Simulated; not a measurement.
Single-point calculation of Al2O3 (charge −0.5)

- system: Al2O3 (R-3c, 10 atoms in the cell, total charge −0.5)
- method: DFT r2SCAN, scalar-relativistic, plane waves, PAW, no spin polarisation

The structure derives from an entry of the Crystallography Open Database. Figures and captions count atoms from 1; the log counts them from 0 in places.

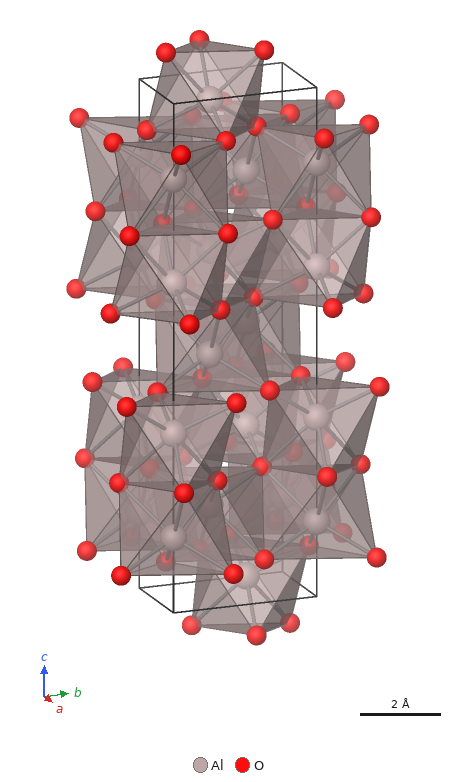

**Figure 1.** The structure as given in the input (polyhedral view of the cell 3 times as large as that of the calculation, set on its symmetry axes, seen slightly off an axis; polyhedra are completed across the faces of the cell).

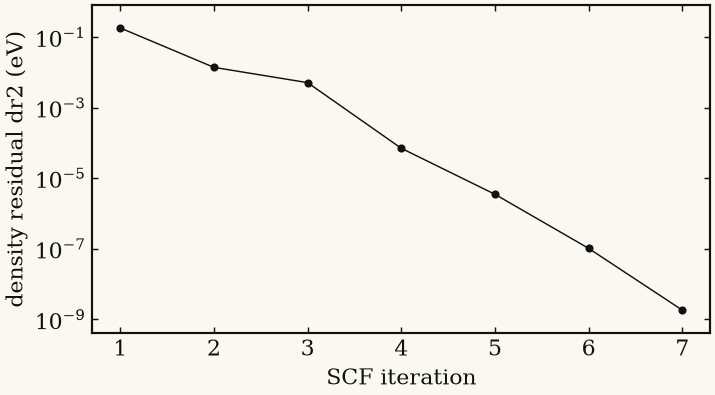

**Figure 2.** Convergence of the self-consistent field: density residual dr2 against the SCF iteration. The residual falls at every step.

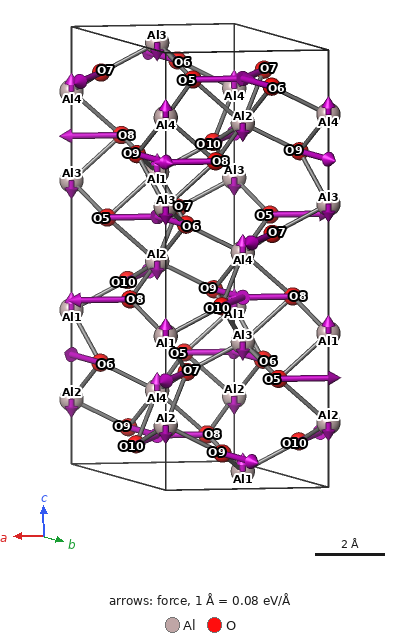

**Figure 3.** Forces on the atoms as pink arrows (ball-and-stick view of the cell 3 times as large as that of the calculation, set on its symmetry axes, seen at an oblique angle; atoms are numbered from 1 in the order of the input). The largest act on all 6 O atoms (0.15 eV/Å); all 4 Al atoms (0.05 eV/Å). The geometry is not a stationary point of this energy.

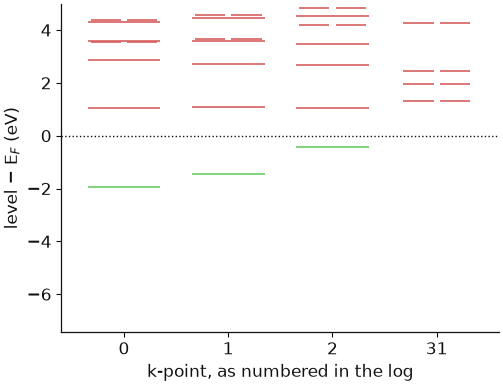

**Figure 4.** Kohn–Sham levels near the Fermi level (dotted) at the few k-points that the log prints; levels within 0.02 eV of each other stand side by side. The system is metallic on the full mesh.

The input and output of the run follow.

## Input
```yaml
crystal:
  lattice:
    - [-2.38025, 4.1227139347, 0.0]
    - [-4.7605, 0.0, 0.0]
    - [-2.38025, 1.3742379782, 4.3318666667]
  atoms:
    - { symbol: Al, position: [0.64784, 0.64784, 0.05648] }
    - { symbol: Al, position: [0.85216, 0.85216, 0.44352] }
    - { symbol: Al, position: [0.35216, 0.35216, 0.94352] }
    - { symbol: Al, position: [0.14784, 0.14784, 0.55648] }
    - { symbol: O, position: [0.75, 0.44332, 0.75] }
    - { symbol: O, position: [0.05668, 0.75, 0.75] }
    - { symbol: O, position: [0.44332, 0.05668, 0.75] }
    - { symbol: O, position: [0.25, 0.55668, 0.25] }
    - { symbol: O, position: [0.94332, 0.25, 0.25] }
    - { symbol: O, position: [0.55668, 0.94332, 0.25] }
total_charge: -0.5
basis:
  ecutwfc: 500
  fft_grid_basis: typed
kpoints:
  mp_grid: { grid: [6, 6, 6] }
hamiltonian:
  xc: r2scan
  pseudopotentials: { kind: paw }
scf:
  occupations: { method: gaussian, width: 0.05 }
output:
  forces: true
  stress: true
  eigenvalues: true
  bader: true
  write_density: true
  volumetric_format: npy
```

Command:
```bash
dft run input.yaml --threads 2 --pin off --max-ram 4096MiB --backend cpu --events-out ev --progress --plain --runs-dir out
```

## Log
```
Engine: dft, x86_64-unknown-linux-gnu
Pseudopotentials: kind: paw
Pseudopotential: Al, paw, valence charge 3, recommended cutoff 500 eV (meta_gga), Al.paw
Pseudopotential: O, paw, valence charge 6, recommended cutoff 500 eV (meta_gga), O.paw
Functional definition: r2SCAN
  parameter k0 = 0.174
  parameter k1 = 0.065
  parameter a1 = 4.9479
  exchange = r2scan_x(k0 = k0, k1 = k1, a1 = a1)
  correlation = r2scan_c
Crystal: 10 atoms, lattice volume = 85.018 Å³
Basis set: ecut = 500 eV, 2169 PW (Γ), exchange–correlation on 144×144×160 points (64 copies of the dense FFT grid, shifted against one another)
Bands: 35, of which v1, the nominal top of the filled ones, is band 24 counted from 1 (23 counted from 0)
Symmetry: 12 space group operations
Space group: R-3c (ITA 167), of the structure as read, at distance tolerance 4.4e-5 Å
k-points: 32 of 216
Non-local potential: Al, projectors of the file, l = 0: 2, l = 1: 2, l = 2: 1
Non-local potential: O, projectors of the file, l = 0: 2, l = 1: 2, l = 2: 1
PAW form: soft (Blöchl's): semilocal exchange-correlation on the pseudo side does not see the compensation charge
PAW frozen core: Al, regenerated for the run's functional (the file was generated under x = pbe(κ = 0.804, μ = 0.2195149727645171), c = pbe(β = 0.06672455060314922))
PAW frozen core: O, regenerated for the run's functional (the file was generated under x = pbe(κ = 0.804, μ = 0.2195149727645171), c = pbe(β = 0.06672455060314922))
PAW one-centre angular grid: Al, 302 points (default); XC on 160 Gauss nodes
PAW one-centre angular grid: O, 302 points (default); XC on 160 Gauss nodes
Initial density: superposition of atomic densities (neutral atoms scaled as one to the charged cell's electrons: chi_scale 0, normalization atom), corrected by the library's trained network
Initial wavefunctions: pseudopotential atomic-orbital guess
Functional: x = r2scan, c = r2scan; τ floored in thin density (d = 2e-4 eV/Å³)
SCF iter   1: F=—  HF=-5582.277426 eV  |F-HF|=—  |Δ(HF+E_count)|=         —  Δρ=1.75e-2  dr2=1.82e-1  dr2_τ=5.39e-1  ethr=1.77e-3  ⟨swp⟩=8.0  Hψ=6229  notcnv=0  defer=12
preconditioner: auto → Resta (q_TF=auto, 2.485 Å⁻¹)  ε∞=3.6  [insulator: Δε(μ)=0.084 eV  Ē_g=15.123 eV  σ=0.050 eV  W_gap=0.73  n_scr=20 (ndim 8)  ℏωp=24.3 eV  f_vac=0.000  D(μ)=0.64/eV (n_scr^D=0)  ε∞_Penn≈3.6]
SCF iter   2: F=—  HF=-5582.737515 eV  |F-HF|=—  |Δ(HF+E_count)|=   4.60e-1  Δρ=3.39e-3  dr2=1.39e-2  dr2_τ=5.24e-3  ethr=3.74e-4  ⟨swp⟩=2.5  Hψ=2182  notcnv=0  defer=138
SCF iter   3: F=—  HF=-5582.736760 eV  |F-HF|=—  |Δ(HF+E_count)|=   7.54e-4  Δρ=2.05e-3  dr2=5.13e-3  dr2_τ=1.28e-4  ethr=2.87e-5  ⟨swp⟩=2.0  Hψ=1730  notcnv=0  defer=106
automatic band count: iteration 3 solves 34 bands in place of 35: the levels show a gap, and the empty bands left out lie too high to hold charge; the band table lists the bands solved (type scf.n_extra_bands for more)
SCF iter   4: F=—  HF=-5582.736325 eV  |F-HF|=—  |Δ(HF+E_count)|=   4.35e-4  Δρ=3.02e-4  dr2=7.07e-5  dr2_τ=5.17e-6  ethr=1.06e-5  ⟨swp⟩=2.1  Hψ=1658  notcnv=0  defer=106
SCF iter   5: F=—  HF=-5582.736334 eV  |F-HF|=—  |Δ(HF+E_count)|=   8.94e-6  Δρ=6.55e-5  dr2=3.51e-6  dr2_τ=3.06e-7  ethr=1.46e-7  ⟨swp⟩=2.5  Hψ=1758  notcnv=0  defer=106
SCF iter   6: F=—  HF=-5582.736334 eV  |F-HF|=—  |Δ(HF+E_count)|=   6.82e-8  Δρ=1.11e-5  dr2=1.03e-7  dr2_τ=4.68e-9  ethr=7.23e-9  ⟨swp⟩=2.5  Hψ=1678  notcnv=0  defer=106
SCF iter   7: F=-5582.736334 eV  HF=-5582.736334 eV  |F-HF|=3.58e-10  |Δ(HF+E_count)|=   1.60e-8  Δρ=2.14e-6  dr2=1.83e-9  dr2_τ=2.80e-10  ethr=2.06e-10  ⟨swp⟩=10.3  Hψ=5026  notcnv=0
SCF 1 converged in 7 iterations: F = -5582.736334 eV  dr2 = 1.83e-9
  greatest PAW one-centre occupation: 0.873 electrons in one spin orbital (limit 2), on the O atom at site 9 (counted from 0), in its partial waves of l = 0
SCF converged after 7 iterations
Free energy (F): -5582.736334 eV
Harris-Foulkes:  -5582.736334 eV  (|F-HF|=3.58e-10)
Internal energy: -5582.735528 eV  (E = F + TS)
E sigma→0 (E₀):  -5582.735931 eV
Entropy (-TS):   -0.000806 eV (-0.081 meV/atom)
Fermi energy:    16.333883 eV
--- Per-component energies (eV) ---
  E_band       = 41.242117
  E_kinetic    = 1205.465008
  E_local      = -1988.434853  (includes V_loc(G=0)·N_el)
  E_nonlocal   = 320.852304
  E_hartree    = 742.671606
  E_xc         = -607.668177
  E_vxc        = -788.168099  (∫ρ·V_xc dr)
  E_paw        = -2857.464927  (= ΣΔE_a)
  E_vpaw       = -241.663664  (= ΣTr[D̂ρ^β])
  E_aug_tail   = 0.006158  (compensation charges beyond the density's cutoff)
  E_vtau       = 47.843074  (kinetic-family band-sum trace: ∫τ·v_τ [+ j·A + Jᵃ·Aᵃ] dr)
  E_ewald      = -2397.730569
  E_core_change = -0.432078  (= ΣΔE_core)
  E_smearing   = -0.000806  (= −TS)
  E_closure    = -0.000000  (closes the sum)
  E_deformation_potential = -9.356453  (in the stress; not in F)
  Σ components = -5582.736334   (vs F -5582.736334, Δ=0.00e0)
--- Forces (eV/Å), atoms counted from 1 ---
  atom   1  Al    -0.00000000    -0.00000000     0.04509967
  atom   2  Al    -0.00000000     0.00000000    -0.04509967
  atom   3  Al     0.00000000     0.00000000    -0.04509967
  atom   4  Al     0.00000000    -0.00000000     0.04509967
  atom   5  O     -0.14692599     0.00000000    -0.00000000
  atom   6  O      0.07346300    -0.12724164    -0.00000000
  atom   7  O      0.07346300     0.12724164     0.00000000
  atom   8  O      0.14692599    -0.00000000     0.00000000
  atom   9  O     -0.07346300     0.12724164     0.00000000
  atom  10  O     -0.07346300    -0.12724164    -0.00000000
  max |Σ_I F_I| component: 4.05e-18 eV/Å
--- Stress (GPa, compression-positive) ---
        6.884441      -0.000000       0.000000
       -0.000000       6.884441       0.000000
        0.000000       0.000000       4.731735
  P = ⅓ Tr σ = 6.1669 GPa (61.669 kbar)
--- Band table (eV; the first three rows and the last of 32) ---
  k-point 0: bands = ["-12.8697", "-10.5700", "-10.2974", "-10.2974", "-9.9901", "-9.9901", "0.3561", "1.3795", "1.7019", "1.7019", "2.8364", "2.9356", "2.9356", "3.9526", "4.3725", "5.8763", "5.8763", "6.0011", "6.0011", "6.8186", "6.8186", "7.2970", "7.2970", "7.3500", "14.3729", "17.3745", "19.2073", "19.8626", "19.8626", "19.9379", "20.6323", "20.7075", "20.7075", "22.1494"]
  k-point 1: bands = ["-12.7484", "-10.7733", "-10.2813", "-10.2813", "-10.0149", "-10.0149", "0.7425", "1.3955", "1.8092", "1.8092", "2.5707", "3.1544", "3.1544", "4.1281", "4.4901", "5.2869", "5.2869", "6.1570", "6.1570", "6.7858", "6.8256", "6.8256", "7.2733", "7.2733", "14.8655", "17.4157", "19.0314", "19.9221", "19.9962", "19.9962", "20.7760", "20.9115", "20.9115", "21.9527"]
  k-point 2: bands = ["-12.4001", "-11.2775", "-10.2339", "-10.2339", "-10.0799", "-10.0799", "1.4240", "1.8466", "2.0879", "2.1834", "2.1834", "3.3785", "3.3785", "4.3355", "4.5511", "4.7884", "4.7884", "5.6862", "5.9444", "5.9444", "6.8113", "6.8113", "7.1415", "7.1415", "15.9060", "17.3696", "19.0014", "19.8086", "20.5274", "20.5274", "20.8804", "21.1645", "21.1645", "21.3846"]
  k-point 31: bands = ["-11.5000", "-11.5000", "-10.6978", "-10.6978", "-10.0936", "-10.0936", "1.4180", "1.4180", "2.0241", "2.0241", "3.2551", "3.2551", "3.6462", "3.6462", "5.2649", "5.2649", "5.6776", "5.6776", "6.0699", "6.0699", "6.4684", "6.4684", "6.9660", "6.9660", "17.6589", "17.6589", "18.2977", "18.2977", "18.8004", "18.8004", "20.5816", "20.5816", "21.4835", "21.4835"]
--- Bader charges: 10 sites ---
  site symbol  charge [e]  shift [e]
     0     Al      2.5595     0.0022
     1     Al      2.5595     0.0022
     2     Al      2.5595     0.0022
     3     Al      2.5595     0.0022
     4      O     -1.7897     0.0015
     5      O     -1.7897     0.0015
     6      O     -1.7897     0.0015
     7      O     -1.7897     0.0015
     8      O     -1.7897     0.0015
     9      O     -1.7897     0.0015
  estimated error of the sums over rays = 2.3e-4 e
```

## Results in brief

- outcome: converged
- space group (tolerance 0.01 Å): R-3c (167)
- electrons treated: 48.500
- free energy: −5582.7363 eV
- Fermi energy: 16.334 eV
- gap on the k-point mesh: none (metallic)
- pressure: 6.17 GPa
- largest force (length of the vector): 0.147 eV/Å
- hardware: 2 threads of Intel Xeon @ 2.50GHz (Skylake/Cascade Lake), 64 GiB of memory available, shared host
- wall time: 87 s (CPU time 2.9 min)
- peak memory: 0.66 GiB
